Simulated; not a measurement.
# Starting-point dependence of the GW gap of RbCl (Fm-3m)

Aim: G0W0 for RbCl (Fm-3m) on several starting functionals, at one mesh, band count and screening cutoff.

Calculated with an electronic-structure code; G0W0 on several functionals, plane waves, PAW.

In doubt: masses and optical values from hybrid runs of this build are listed as unsure (step 4), which bears on the screening that GW takes from such a start.

### Step 1. Starting point

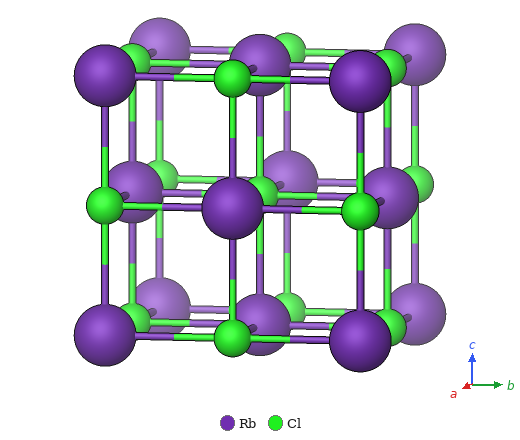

The starting structure, seen slightly off an axis (rubidium purple, chlorine green). This picture shows the conventional cell, with its axes. Some periodic images of atoms are drawn too.

The cell and positions come from the Crystallography Open Database and are kept as given unless a step says otherwise.

### Step 2. G0W0 on LDA

Now the one-shot GW correction: screening in the RPA, then the self-energy of the levels asked for. This step takes PAW set soft_1 files.

This step: G0W0 on LDA, plane waves, PAW; PAW set soft_1.

The input, input.yaml:

```yaml
crystal:
  lattice:
    - [0.0, 3.2895, 3.2895]
    - [3.2895, 0.0, 3.2895]
    - [3.2895, 3.2895, 0.0]
  atoms:
    - { symbol: Rb, position: [0.0, 0.0, 0.0] }
    - { symbol: Cl, position: [0.5, 0.5, 0.5] }
kpoints:
  mp_grid: { grid: [4, 4, 4] }
hamiltonian:
  xc: lda
  pseudopotentials: { kind: paw, paw: { folder: soft_1 }, xc_functional: pbe }
scf:
  occupations: { method: fixed }
gw:
  n_empty_bands: 212
  ecut_chi: 120
  qp_bands: [v2, c2]
  qp_kpoints: band_edges
  screening: { model: contour_deformation }
```

The run is started by

```bash
$ dft run input.yaml --threads 24 --pin off --max-ram 82944MiB --backend cuda --events-out ev --progress --plain --runs-dir out --devices 1 --max-vram 78GiB
```

Numbers of over 12 decimals in the logs are rounded to 6 here.

Output:

```text
GPUs: using 1 of 1 available (devices: 1).
Engine: dft, aarch64-unknown-linux-gnu
Pseudopotentials: kind: paw
Pseudopotential: Rb, paw, valence charge 9, recommended cutoff 420 eV (normal), soft_1/Rb.paw
Pseudopotential: Cl, paw, valence charge 7, recommended cutoff 420 eV (normal), soft_1/Cl.paw
Functional definition: SPW92
  exchange = slater_x
  correlation = pw_c
device memory: the entry about to start is reckoned to put 2.0 GiB on a device that reports 172.6 GiB free (of which the cap on the GPU budget leaves the run 78.0 GiB)
GPU FFT provider: cuFFT
GPU libraries: cuBLAS 13.8.1, cuFFT 12.4.0, cuSOLVER 12.3.2
GPU matrix products: emulated (plane waves: as basis.precision tells), large ones in fixed point in workspaces of 1.00 GiB
Crystal: 2 atoms, lattice volume = 71.190 Å³
Basis set: ecut = 420 eV, 1411 PW (Γ)
Bands: 12, of which v1, the nominal top of the filled ones, is band 8 counted from 1 (7 counted from 0)
Symmetry: 48 space group operations
Space group: Fm-3m (ITA 225), of the structure as read, at distance tolerance 4.1e-5 Å
k-points: 8 of 64
Non-local potential: Rb, projectors of the file, l = 0: 3, l = 1: 2, l = 2: 2
Non-local potential: Cl, projectors of the file, l = 0: 2, l = 1: 2, l = 2: 1
PAW form: soft (Blöchl's): semilocal exchange-correlation on the pseudo side does not see the compensation charge
PAW frozen core: Rb, regenerated for the run's functional, and the local potential with it (the file was generated under x = pbe(κ = 0.804, μ = 0.219515), c = pbe(β = 0.066725))
PAW frozen core: Cl, regenerated for the run's functional, and the local potential with it (the file was generated under x = pbe(κ = 0.804, μ = 0.219515), c = pbe(β = 0.066725))
PAW one-centre angular grid: Rb, 110 points (default); XC on 64 Gauss nodes
PAW one-centre angular grid: Cl, 110 points (default); XC on 64 Gauss nodes
Initial density: superposition of atomic densities (chi_scale 0.1, normalization cell, long waves kept (reshape's long-wave potential 0.00 eV rms))
Initial wavefunctions: pseudopotential atomic-orbital guess
GPU buffer pool allocated for 32768 grid points (all kernels)
GPU transforms: local potential and band sums: pruned to the plane-wave sphere, on 30×32×32
Functional: x = slater, c = lda
SCF iter   1: F=—  HF=-4219.553678 eV  |F-HF|=—  |Δ(HF+E_count)|=         —  Δρ=4.05e-2  dr2=2.13e0  ethr=3.10e-3  ⟨swp⟩=5.9  Hψ=549  notcnv=0  defer=14
preconditioner: auto → none  [insulator: Δε(μ)=3.311 eV  Ē_g=13.349 eV  n_scr=14 (ndim 8)  ℏωp=16.5 eV  f_vac=0.000  ε∞_Penn≈2.5]
SCF iter   2: F=—  HF=-4218.789741 eV  |F-HF|=—  |Δ(HF+E_count)|=   7.64e-1  Δρ=1.28e-2  dr2=1.88e-1  ethr=3.10e-3  ⟨swp⟩=3.0  Hψ=281  notcnv=0  defer=10
SCF iter   3: F=—  HF=-4218.734268 eV  |F-HF|=—  |Δ(HF+E_count)|=   5.55e-2  Δρ=3.53e-3  dr2=1.29e-2  ethr=1.17e-3  ⟨swp⟩=2.0  Hψ=150  notcnv=0  defer=14
SCF iter   4: F=—  HF=-4218.734376 eV  |F-HF|=—  |Δ(HF+E_count)|=   1.09e-4  Δρ=1.15e-3  dr2=8.77e-4  ethr=8.07e-5  ⟨swp⟩=3.1  Hψ=225  notcnv=0  defer=14
SCF iter   5: F=—  HF=-4218.734738 eV  |F-HF|=—  |Δ(HF+E_count)|=   3.62e-4  Δρ=9.14e-5  dr2=7.66e-6  ethr=5.48e-6  ⟨swp⟩=2.5  Hψ=180  notcnv=0  defer=14
SCF iter   6: F=—  HF=-4218.734739 eV  |F-HF|=—  |Δ(HF+E_count)|=   1.01e-6  Δρ=2.30e-5  dr2=4.43e-7  ethr=4.79e-8  ⟨swp⟩=3.0  Hψ=173  notcnv=0  defer=4
SCF iter   7: F=-4218.734739 eV  HF=-4218.734739 eV  |F-HF|=1.14e-8  |Δ(HF+E_count)|=   1.50e-7  Δρ=4.60e-6  dr2=1.57e-8  ethr=6.25e-10  ⟨swp⟩=6.6  Hψ=509  notcnv=0
SCF 1 converged in 7 iterations: F = -4218.734739 eV  dr2 = 1.57e-8
  greatest PAW one-centre occupation: 0.973 electrons in one spin orbital (limit 2), on the Rb atom at site 0 (counted from 0), in its partial waves of l = 0
device memory: the entry about to start is reckoned to put 3.1 GiB on a device that reports 172.6 GiB free (of which the cap on the GPU budget leaves the run 78.0 GiB)
NSCF: frozen V_eff on 8 k-points
the band table was solved once the SCF had ended and its energy, with any forces and stress, was formed, with the checks that follow a solve (669 applications of the Hamiltonian). They found nothing against the state; the energy, forces and stress were not computed again (output.eigenvalues in the input reference)
device memory: the entry about to start is reckoned to put 10.1 GiB on a device that reports 172.6 GiB free (of which the cap on the GPU budget leaves the run 78.0 GiB)
NSCF: frozen V_eff on 8 k-points
G₀W₀ screening: q 1/8
[... further progress lines ...]
device memory: the entry about to start is reckoned to put 0.3 GiB on a device that reports 182.3 GiB free (of which the cap on the GPU budget leaves the run 78.0 GiB)
NSCF: frozen V_eff on 1 k-points
SCF converged after 7 iterations
Free energy (F): -4218.734739 eV
Harris-Foulkes:  -4218.734739 eV  (|F-HF|=1.14e-8)
Internal energy: -4218.734739 eV  (E = F + TS)
E sigma→0 (E₀):  -4218.734739 eV
Fermi energy:    0.744269 eV
--- Per-component energies (eV) ---
  E_band       = -109.556337
  E_kinetic    = 334.065239
  E_local      = -810.518909  (includes V_loc(G=0)·N_el)
  E_nonlocal   = 224.642204
  E_hartree    = 217.412957
  E_xc         = -229.277633
  E_vxc        = -245.295880  (∫ρ·V_xc dr)
  E_paw        = -3152.981062  (= ΣΔE_a)
  E_vpaw       = -47.277264  (= ΣTr[D̂ρ^β])
  E_aug_tail   = 0.000094  (compensation charges beyond the density's cutoff)
  E_ewald      = -802.539380
  E_core_change = 0.461751  (= ΣΔE_core)
  E_smearing   = -0.000000  (= −TS)
  E_closure    = 0.000000  (closes the sum)
  Σ components = -4218.734739   (vs F -4218.734739, Δ=0.00e0)
--- Band table (eV; the first three rows and the last of 8) ---
  k-point 0: bands = [... 4 lower, -7.1568, 0.7443, 0.7443, 0.7443, 5.2977, 8.4538, 8.4538, 8.4538]
  k-point 1: bands = [... 4 lower, -7.1447, 0.2191, 0.5585, 0.5585, 6.5966, 8.1798, 9.2209, 9.2209]
  k-point 2: bands = [... 4 lower, -7.1331, -0.1886, 0.3867, 0.3867, 8.0804, 8.3803, 10.6741, 10.6741]
  k-point 7: bands = [... 4 lower, -7.1455, 0.2733, 0.4891, 0.4891, 8.0678, 8.0678, 9.7341, 9.8453]
--- G₀W₀: contour deformation, 6 samples at zero and on the imaginary axis and 2 off it, 64 q-points, 212 empty bands' worth ---
  eigenvalues of the whole cell's RPA ε∞ on this k-mesh (on a slab, of 1 + 4πα/V) = 2.2911, 2.2911, 2.2911; static W/v taken at q = 0 is 0.436474
  bands read: the sum over 220 bands ends inside a degenerate multiplet in 4 slots, whose members it reads at an even weight; the widest, k=0: bands 219 to 221 (counted from 1) at 2/3 each
  gw.qp_kpoints: band_edges: 8 of 8 stored k-points solved, in 1 pass; an edge of the gap read off the rows below is read off those points alone
    ik  band        ε_KS         Σx   Σc(E_QP)       V_xc       Z   E_QP_lin       E_QP  E_QP is
     0     7      0.7443   -20.6065     2.5199   -16.3148  0.7897    -1.0717    -1.0275  root
     0     8      0.7443   -20.6065     2.5199   -16.3148  0.7897    -1.0717    -1.0275  root
     0     9      5.2977    -4.2153    -3.0914    -8.4469  0.8642     6.4481     6.4378  root
     0    10      8.4538    -3.8181    -3.3195    -8.6268  0.8576     9.9647     9.9430  root
     1     7      0.5585   -20.2392     2.5407   -15.9146  0.7888    -1.2721    -1.2255  root
     1     8      0.5585   -20.2392     2.5407   -15.9146  0.7888    -1.2721    -1.2255  root
     1     9      6.5966    -5.1432    -3.1552    -9.4837  0.8550     7.7943     7.7818  root
     1    10      8.1798    -3.7838    -3.2556    -8.3756  0.8550     9.5341     9.5159  root
     2     7      0.3867   -19.9425     2.5693   -15.5757  0.7877    -1.4600    -1.4108  root
     2     8      0.3867   -19.9425     2.5693   -15.5757  0.7877    -1.4600    -1.4108  root
     2     9      8.0804    -3.9229    -3.1843    -8.2643  0.8556     9.2512     9.2375  root
     2    10      8.3803    -5.5576    -3.3719   -10.2730  0.8401     9.7448     9.7238  root
     3     7      0.6713   -20.5108     2.5220   -16.2080  0.7901    -1.1546    -1.1094  root
     3     8      0.6713   -20.5108     2.5220   -16.2080  0.7901    -1.1546    -1.1094  root
     3     9      6.6978    -4.8139    -3.2104    -9.2557  0.8564     7.9426     7.9291  root
     3    10      7.2922    -3.2195    -3.1404    -7.6590  0.8623     8.6066     8.5913  root
     4     7      0.4408   -20.1247     2.5451   -15.7800  0.7896    -1.4070    -1.3587  root
     4     8      0.5117   -20.2411     2.5478   -15.9004  0.7891    -1.3286    -1.2812  root
     4     9      7.4845    -3.6035    -3.1515    -8.0240  0.8586     8.7687     8.7535  root
     4    10      8.3082    -4.9998    -3.3593    -9.6571  0.8467     9.6246     9.6061  root
     5     7      0.4054   -20.0048     2.5703   -15.6375  0.7877    -1.4406    -1.3916  root
     5     8      0.5551   -20.2967     2.5163   -15.9891  0.7909    -1.2825    -1.2362  root
     5     9      7.7279    -5.0324    -3.2750    -9.5690  0.8499     9.0055     8.9894  root
     5    10      8.1610    -3.9248    -3.2421    -8.4570  0.8529     9.4683     9.4509  root
     6     7      0.6374   -20.5459     2.5293   -16.2278  0.7903    -1.1972    -1.1514  root
     6     8      0.6374   -20.5459     2.5293   -16.2278  0.7903    -1.1972    -1.1514  root
     6     9      6.5958    -3.0937    -3.0444    -7.3744  0.8649     7.8451     7.8321  root
     6    10      8.4452    -4.5668    -3.4683    -9.4953  0.8555     9.9262     9.9054  root
     7     7      0.4891   -20.2725     2.5220   -15.9485  0.7914    -1.3603    -1.3129  root
     7     8      0.4891   -20.2725     2.5220   -15.9485  0.7914    -1.3603    -1.3129  root
     7     9      8.0678    -3.9533    -3.2348    -8.4785  0.8531     9.3754     9.3581  root
     7    10      8.0678    -3.9533    -3.2348    -8.4785  0.8531     9.3754     9.3581  root
```

Elapsed: 2.9 s, on 1 × NVIDIA GB200 (shared by 2 runs) with 24 threads of Arm Neoverse V2, shared host; peak memory 1.3 GiB; 6.1 s of CPU time.

This step gave:

* bands summed: 220
* RPA ε∞ on this mesh (eigenvalues): 2.291, 2.291, 2.291
* plane waves in the screening matrix: 181
* q-points in the mesh: 64
* G0W0 gap on the mesh: 7.465 eV
* k of the valence top: 0, 0, 0
* k of the conduction bottom: 0, 0, 0
* starting gap on the mesh: 4.553 eV
* Z at the valence top: 0.7897
* Z at the conduction bottom: 0.8642
* least direct G0W0 gap on the computed points: 7.465 eV

The gap on the mesh goes from 4.55 eV to 7.47 eV, a correction of +2.91 eV. Between the two edge states, bare exchange in place of the xc potential would open the gap by 8.52 eV, and correlation takes back 5.61 eV.

### Step 3. G0W0 on PBE

One-shot GW remembers its start. Another functional's orbitals and levels show by how much.

This step: G0W0 on PBE, plane waves, PAW; PAW set soft_1.

Changes to input.yaml since step 2:

```diff
@@ -11,4 +11,4 @@
 hamiltonian:
-  xc: lda
-  pseudopotentials: { kind: paw, paw: { folder: soft_1 }, xc_functional: pbe }
+  xc: pbe
+  pseudopotentials: { kind: paw, paw: { folder: soft_1 } }
 scf:
```

Output:

```text
GPUs: using 1 of 1 available (devices: 1).
[...]
GPU FFT provider: cuFFT
GPU libraries: cuBLAS 13.8.1, cuFFT 12.4.0, cuSOLVER 12.3.2
[...]
Crystal: 2 atoms, lattice volume = 71.190 Å³
Basis set: ecut = 420 eV, 1411 PW (Γ)
Bands: 12, of which v1, the nominal top of the filled ones, is band 8 counted from 1 (7 counted from 0)
Symmetry: 48 space group operations
[...]
k-points: 8 of 64
[...]
GPU buffer pool allocated for 32768 grid points (all kernels)
[...]
SCF iter   1: F=—  HF=-4351.441130 eV  |F-HF|=—  |Δ(HF+E_count)|=         —  Δρ=3.73e-2  dr2=1.78e0  ethr=3.10e-3  ⟨swp⟩=5.9  Hψ=553  notcnv=0  defer=12
[...]
SCF iter   7: F=-4350.772880 eV  HF=-4350.772880 eV  |F-HF|=7.57e-9  |Δ(HF+E_count)|=   1.98e-7  Δρ=4.88e-6  dr2=1.38e-8  ethr=6.25e-10  ⟨swp⟩=7.1  Hψ=547  notcnv=0
SCF 1 converged in 7 iterations: F = -4350.772880 eV  dr2 = 1.38e-8
[...]
NSCF: frozen V_eff on 8 k-points
[...]
G₀W₀ screening: q 1/8
[... further progress lines ...]
[...]
SCF converged after 7 iterations
Free energy (F): -4350.772880 eV
[...]
Internal energy: -4350.772880 eV  (E = F + TS)
E sigma→0 (E₀):  -4350.772880 eV
Fermi energy:    1.023641 eV
[...]
--- Band table (eV; the first three rows and the last of 8) ---
  k-point 0: bands = [... 4 lower, -6.9427, 1.0236, 1.0236, 1.0236, 6.0280, 9.0091, 9.0091, 9.0091]
  k-point 1: bands = [... 4 lower, -6.9292, 0.5451, 0.8488, 0.8488, 7.2911, 8.7873, 9.7651, 9.7651]
  k-point 2: bands = [... 4 lower, -6.9163, 0.1630, 0.6863, 0.6863, 8.7706, 9.0057, 11.1820, 11.1820]
  k-point 7: bands = [... 4 lower, -6.9307, 0.5831, 0.7869, 0.7869, 8.6919, 8.6919, 10.3594, 10.3913]
[...]
0     7      1.0236   -20.6775     2.4815   -16.2253  0.7983    -0.9972    -0.9470  root
     0     8      1.0236   -20.6775     2.4815   -16.2253  0.7983    -0.9972    -0.9470  root
     0     9      6.0280    -4.1043    -2.9622    -7.7048  0.8706     6.6691     6.6663  root
     0    10      9.0091    -3.9073    -3.1713    -8.2405  0.8642    10.1823    10.1710  root
     1     7      0.8488   -20.3350     2.5032   -15.8380  0.7977    -1.1981    -1.1449  root
     1     8      0.8488   -20.3350     2.5032   -15.8380  0.7977    -1.1981    -1.1449  root
     1     9      7.2911    -4.9352    -3.0237    -8.6880  0.8624     8.0242     8.0202  root
     1    10      8.7873    -3.8298    -3.1041    -7.9049  0.8623     9.7665     9.7583  root
[...]
7     7      0.7869   -20.3676     2.4892   -15.8568  0.8000    -1.2891    -1.2347  root
     7     8      0.7869   -20.3676     2.4892   -15.8568  0.8000    -1.2891    -1.2347  root
     7     9      8.6919    -3.9392    -3.0803    -7.9284  0.8608     9.6081     9.6009  root
     7    10      8.6919    -3.9392    -3.0803    -7.9284  0.8608     9.6081     9.6009  root
```

The job ended after 2.8 s (1 × NVIDIA GB200 (shared by 2 runs) with 24 threads; peak memory 1.2 GiB).

This step gave:

- bands summed: 220
- RPA ε∞ on this mesh (eigenvalues): 2.187, 2.187, 2.187
- plane waves in the screening matrix: 181
- q-points in the mesh: 64
- G0W0 gap on the mesh: 7.613 eV
- k of the valence top: 0, 0, 0
- k of the conduction bottom: 0, 0, 0
- starting gap on the mesh: 5.004 eV
- Z at the valence top: 0.7983
- Z at the conduction bottom: 0.8706
- least direct G0W0 gap on the computed points: 7.613 eV

Against the run with 4×4×4 mesh, 212 empty bands, screening to 120 eV, PAW set soft_1 files on LDA, the gap moves by +0.15 eV, while the start moved by +0.45 eV.

### Step 4. G0W0 on HSE06

This step: G0W0 on HSE06, plane waves, PAW; PAW set soft_1.

Changes to input.yaml since step 3:

```diff
@@ -11,3 +11,3 @@
 hamiltonian:
-  xc: pbe
+  xc: hse06
   pseudopotentials: { kind: paw, paw: { folder: soft_1 } }
```

Output:

```text
GPUs: using 1 of 1 available (devices: 1).
[...]
davidson cushion auto → on  (no smearing: the cushion is to keep the highest requested band from converging to the state above it; pin scf.eigensolver.cushion to override)
[...]
Crystal: 2 atoms, lattice volume = 71.190 Å³
Basis set: ecut = 420 eV, 1411 PW (Γ)
Bands: 12, of which v1, the nominal top of the filled ones, is band 8 counted from 1 (7 counted from 0)
Symmetry: 48 space group operations
[...]
1     9      7.6240    -4.6213    -2.8317    -8.0623  0.8829     8.2355     8.2334  root
     1    10      9.1676    -3.5878    -2.8610    -7.2338  0.8832     9.9564     9.9527  root
[...]
7     7     -0.2048   -20.4248     2.0833   -16.9275  0.8291    -1.6363    -1.6189  root
     7     8     -0.2048   -20.4248     2.0833   -16.9275  0.8291    -1.6363    -1.6189  root
     7     9      9.0542    -3.6898    -2.8417    -7.2705  0.8820     9.7966     9.7932  root
     7    10      9.0542    -3.6898    -2.8417    -7.2705  0.8820     9.7966     9.7932  root
[key lines of the parts left out:]
Free energy (F): -4354.037182 eV
Fermi energy:    0.040625 eV
```

Wall time 6.6 s (1 × NVIDIA GB200 (shared by 2 runs) with 24 threads); peak memory 1.3 GiB; 22 s of CPU time.

Numbers from this step:

```
bands summed                                 : 220
RPA ε∞ on this mesh (eigenvalues)            : 2.004, 2.004, 2.004
plane waves in the screening matrix          : 181
G0W0 gap on the mesh                         : 8.212 eV
k of the valence top                         : 0, 0, 0
k of the conduction bottom                   : 0, 0, 0
starting gap on the mesh                     : 6.299 eV
least direct G0W0 gap on the computed points : 8.212 eV
```

Against the run with 4×4×4 mesh, 212 empty bands, screening to 120 eV, PAW set soft_1 files on PBE, the gap moves by +0.60 eV, while the start moved by +1.29 eV.

### Step 5. The starts together

All on the 4×4×4 mesh with 212 empty bands and screening to 120 eV. Times are wall times on 1 × NVIDIA GB200 (shared by 2 runs) with 24 threads of Arm Neoverse V2, shared host, good to a factor of about two.

```csv
start,starting gap (eV),shift (eV),G0W0 gap (eV),RPA ε∞ (harmonic mean),"Z (valence, conduction)",time
LDA,4.55,+2.91,7.47,2.29,"0.79, 0.86",2.9 s
PBE,5.00,+2.61,7.61,2.19,"0.80, 0.87",2.8 s
HSE06,6.30,+1.91,8.21,2.00,"0.83, 0.89",6.6 s
```

The parts of the quasiparticle energy at the two band edges (eV; QP = start + Σx + Σc − Vxc):

```csv
run,edge,start,Σx,Σc,Vxc,Z,QP
LDA,valence top,0.74,-20.61,2.52,-16.31,0.79,-1.03
LDA,conduction bottom,5.30,-4.22,-3.09,-8.45,0.86,6.44
PBE,valence top,1.02,-20.68,2.48,-16.23,0.80,-0.95
PBE,conduction bottom,6.03,-4.10,-2.96,-7.70,0.87,6.67
HSE06,valence top,0.04,-20.68,2.08,-17.23,0.83,-1.33
HSE06,conduction bottom,6.34,-3.93,-2.78,-7.25,0.89,6.88
```

For a hybrid start, Vxc holds its share of exact exchange.

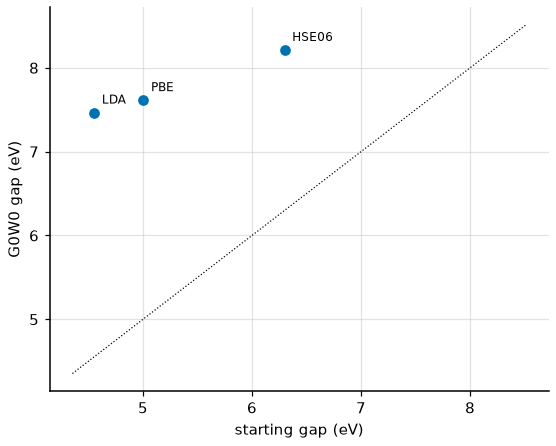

G0W0 gap against starting gap; on the dotted line the correction would vanish.

### Step 6. Results

- G0W0@LDA: 7.47 eV (start 4.55 eV)
- G0W0@PBE: 7.61 eV (start 5.00 eV)
- G0W0@HSE06: 8.21 eV (start 6.30 eV)
- known limits: not at the basis limit; no spin-orbit coupling

What this shows: The starting gaps span 1.75 eV and the G0W0 gaps 0.75 eV. Between LDA and HSE06, 0.75 eV of the 1.75 eV survives, 43 %. HSE06 screens less than LDA (ε∞ 2.00 against 2.29). Of the 0.75 eV by which its G0W0 gap is higher, the correlation part gives +0.75 eV, and exchange with the one-particle terms, which follow the orbitals, −0.003 eV. The smallest correction, +1.91 eV, is on HSE06, the start nearest to reproducing itself. Bands and cutoff are finite, so the gap is not at the basis limit. The miss can reach some tenths of an eV and take either sign; the mesh is an error of its own. The many-body steps are scalar-relativistic: spin-orbit coupling is not in them.

[Paths, hosts, dates, memory and timing lines, banners, echoed tables and standing remarks are left out of the program output.]

[Logs are printed without paths, hosts, clocks, repeated set-up lines and the standing remarks that a program may print on its own settings, such as how far it seeks lower states.]

[Runs of the session that timed out or met a known fault of the program may be left out.]

[Cells called generated may have been cut or substituted from an entry of the Crystallography Open Database or the Materials Project.]

[Hosts, paths, dates, database ids (printed as entryN), source tags and the programs' standing remarks are cut or masked in the printed files.]
